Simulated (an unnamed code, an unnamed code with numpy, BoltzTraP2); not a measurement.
## MoSe2: Seebeck coefficient, 300 K against p-type doping, fitted and tested on a withheld row

The database entry behind the starting cell has ideal inner coordinates that were not refined, so it need not match the best structure at ambient conditions.

System: MoSe2, 2 Mo and 4 Se in the cell, space group P6_3/mmc. Cell as run: a = 3.288, b = 3.288, c = 12.900 Å, angles 90.0, 90.0, 120.0°, 6 atoms. From the study “Band extrema and thermoelectric coefficients of MoSe2”.

Method: DFT PBE, scalar-relativistic, plane waves, PAW (unnamed code). Settings shared by all rows: cutoff 420 eV, Gaussian occupations. Semilocal functionals usually give gaps that are too small, and light masses that are too light along with them. Spin–orbit coupling is left out, which can shift and split bands of the heavier elements. The cell is held at the given size, where this functional leaves a pressure of 2.9 GPa; gaps, masses and elastic constants belong to that cell. If the crystal is layered, the relaxed spacing and all that follows from it lack the dispersion forces that bind the layers.

Boltzmann transport in rigid bands with a constant relaxation time, without phonon drag. Mean of the diagonal.

The table, with one value held back:

```tsv
p-type doping (cm⁻³)	Seebeck coefficient, 300 K (μV/K)
1.000e17	687.1
1.000e18	488.8
3.000e18	394.4
1.000e19	?
3.000e19	200.6
1.000e20	110.9
3.000e20	61.1
1.000e21	51.4
```

Q: What Seebeck coefficient, 300 K should the row at p-type doping = 1.000e19 cm⁻³ hold? Fit a suitable law to the other rows.

**Law.** For a non-degenerate semiconductor the Seebeck coefficient moves by (k/e) ln 10 = 198 μV/K for each decade of carriers, a straight line in log10 n. Only rows with |S| over 200 μV/K (a picked bound, near the onset of degeneracy) and past any maximum of |S| are used. In symbols, S = c0 + c1 log10 n, with Seebeck coefficient, 300 K in μV/K.

**Fit.** Least squares on 4 rows: the means are 18.2385 for log10 n and 442.725 for the value; the sums about the means are Sxx = 3.18153 and Sxy = -625.045. So c1 = Sxy/Sxx = -196.46 and c0 = 442.725 − c1 × 18.2385 = 4025.87.

```tsv
p-type doping (cm⁻³)	log10 n	computed	fit	computed − fit
1.000e17	17	687.1	686.05	1.05
1.000e18	18	488.8	489.59	-0.79
3.000e18	18.477	394.4	395.88	-1.48
3.000e19	19.477	200.6	199.42	1.18
```

The slope is -196 μV/K a decade, 99 % of the non-degenerate 198.

**Prediction.** At p-type doping = 1.000e19 cm⁻³, log10 n = 19, so the law predicts 293.13 μV/K. The computed value is 291.8 μV/K, 1.33 below the prediction (0.5 % of it). The row lies between fitted rows, so this is an interpolation. The miss is about equal to the rms residual of the fit, 1.15.

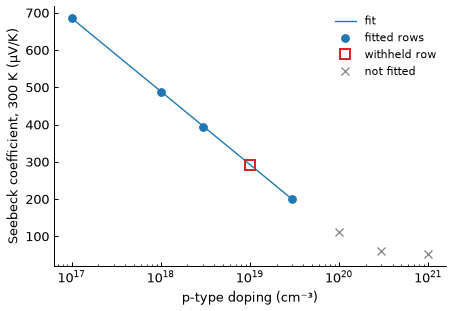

The rows, the fitted law and the withheld row.

Wall times in the study that this comes from, which may hold more runs than are used here (unnamed code, PBE, MoSe2, 6 atoms, cutoff 420 eV), all on 4 threads of Arm Neoverse V2, shared host:

| run | k-mesh | dense mesh | runs | wall time |
| --- | --- | --- | --- | --- |
| SCF | 6×6×2 | – | 1 | 4.2 s |
| relaxation of atoms | 9×9×2 | – | 1 | 10 s |
| SCF, dense-mesh levels and bands, from a saved state | 9×9×2 | 18×18×4 | 1 | 9.7 s |
| SCF and states at listed k-points, from a saved state | 9×9×2 | – | 3 | 2.5 to 13 s each |

[Launcher and loader lines and one remark on files are left out of these logs.]

[Logs are printed without paths, hosts, clocks, repeated set-up lines and the standing remarks that a program may print on its own settings, such as how far it seeks lower states.]

[Hosts, paths, dates, database ids (printed as entryN), source tags and the programs' standing remarks are cut or masked in the printed files.]
